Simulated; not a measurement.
**H2: geometry relaxation**

H2, computed with RKS PBE0-D4/def2-TZVP.

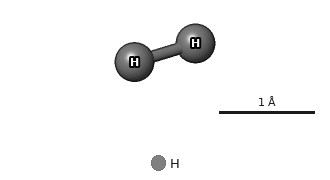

The input geometry (ball-and-stick view, seen at a tilt). Bond lengths as drawn: H–H 0.75 Å.

**Input file**
```yaml
crystal:
  periodic: [false, false, false]
  atoms:
    - {symbol: H, position_ang: [2.598114, 0.070539, 0.077983]}
    - {symbol: H, position_ang: [3.045373, 0.543999, 0.445461]}
basis:
  gaussian: {orbitals: def2-TZVP}
hamiltonian: {xc: pbe0, dispersion: d4}
relax: {f_tol: 0.005, max_steps: 200}
```

Hardware: 4 threads of Arm Neoverse V1, 23 GiB of memory available, shared host.

Launch command:
```bash
dft run in.yaml --threads 4 --pin off --events-out ev --progress --plain --max-ram 9574MiB
```

**The program's output**
```
Functional definition: PBE0
  name "PBE0"
  cite "Adamo & Barone, J. Chem. Phys. 110, 6158 (1999) doi:10.1063/1.478522"
  cite "Perdew, Burke & Ernzerhof, Phys. Rev. Lett. 77, 3865 (1996) doi:10.1103/PhysRevLett.77.3865"
  parent pbe
  parameter a = 0.25
  parameter kappa = 0.804
  parameter beta = 0.06672455060314922
  exchange = (1 - a)*pbe_x(kappa = kappa, mu = beta*pi^2/3) + a*exact_x
  correlation = pbe_c(beta = beta)
88 factors; their error is unknown
mean field evaluation 1: about -31.7047 eV, gradient 5.0e0 eV
mean field evaluation 2: about -31.7888 eV, gradient 7.3e-1 eV
mean field evaluation 4: about -31.7886 eV, gradient 6.0e-2 eV
mean field evaluation 8: about -31.7886 eV, gradient 1.7e-5 eV
mean field -31.78859956 eV, -1.1682094866 hartree, gradient 1.7e-5 eV, S^2 0.000000; 0 other end points of the search recorded, 0 dependent functions left out
the calculation of the forces begins
reference -31.78861543 eV, -1.1682100700 hartree; 1, 1 occupied and 11, 11 virtual orbitals, 88 factors
relax step   1: F+E_penalty+E_count = -31.79020668 eV  Δ(F+E_penalty+E_count) = +0.000e0 eV  max|allowed force component| = 3.889e-2 eV/Å  Δτ_max = 0.0000 Å  (15 SCF iters, accepted)
these checks for a lower state are left out or cut short: starts, cluster_reference, orbital_swaps, neighbouring_geometries, increment
88 factors; their error is unknown
mean field evaluation 16: about -31.7887 eV, gradient 7.1e-6 eV
mean field -31.78865272 eV, -1.1682114403 hartree, gradient 7.1e-6 eV, S^2 0.000000; 0 other end points of the search recorded, 0 dependent functions left out
the calculation of the forces begins
reference -31.78866858 eV, -1.1682120232 hartree; 1, 1 occupied and 11, 11 virtual orbitals, 88 factors
relax step   2: F+E_penalty+E_count = -31.79025927 eV  Δ(F+E_penalty+E_count) = -5.259e-5 eV  max|allowed force component| = 8.960e-4 eV/Å  Δτ_max = 0.0008 Å  (14 SCF iters, accepted)
88 factors; their error is unknown
mean field -31.78865272 eV, -1.1682114403 hartree, gradient 7.2e-6 eV, S^2 0.000000; 1 other end points of the search recorded, 0 dependent functions left out
the calculation of the forces begins
reference -31.78866858 eV, -1.1682120232 hartree; 1, 1 occupied and 11, 11 virtual orbitals, 88 factors
Total energy: -31.79027513 eV, -1.1682710629 hartree
Atom 0 at     2.598614     0.071068     0.078394 Å, force     0.000846     0.000896     0.000695 eV/Å
Atom 1 at     3.044873     0.543470     0.445050 Å, force    -0.000846    -0.000896    -0.000695 eV/Å
Dipole moment:    -0.000000    -0.000000    -0.000000 e Å
```

**Trajectory as extended XYZ (Å, eV, eV/Å), 2 frames, from step=1 to step=2**
```
2
Properties=species:S:1:pos:R:3:forces:R:3 step=1 energy=-31.79021
H     2.5981    0.0705    0.0780    0.0367   0.0389   0.0302
H     3.0454    0.5440    0.4455   -0.0367  -0.0389  -0.0302
2
Properties=species:S:1:pos:R:3:forces:R:3 step=2 energy=-31.79026
H     2.5986    0.0711    0.0784    0.0008   0.0009   0.0007
H     3.0449    0.5435    0.4451   -0.0008  -0.0009  -0.0007
```

**Summary**

| quantity | value |
| --- | --- |
| outcome | converged |
| total energy | −31.7903 eV |
| mean-field energy | −31.7887 eV |
| dispersion energy | −0.0016 eV |
| SCF solution under orbital rotations | stable |
| largest force (length of the vector) at the end | 0.001 eV/Å |
| dipole moment | 0.00 D |
| peak memory | 0.49 GiB |

The PBE0-D4/def2-TZVP relaxation behind this (2 atoms in its input) took 0.15 s of wall time on 4 threads of Arm Neoverse V1. The machine was shared, and the program was a development build.
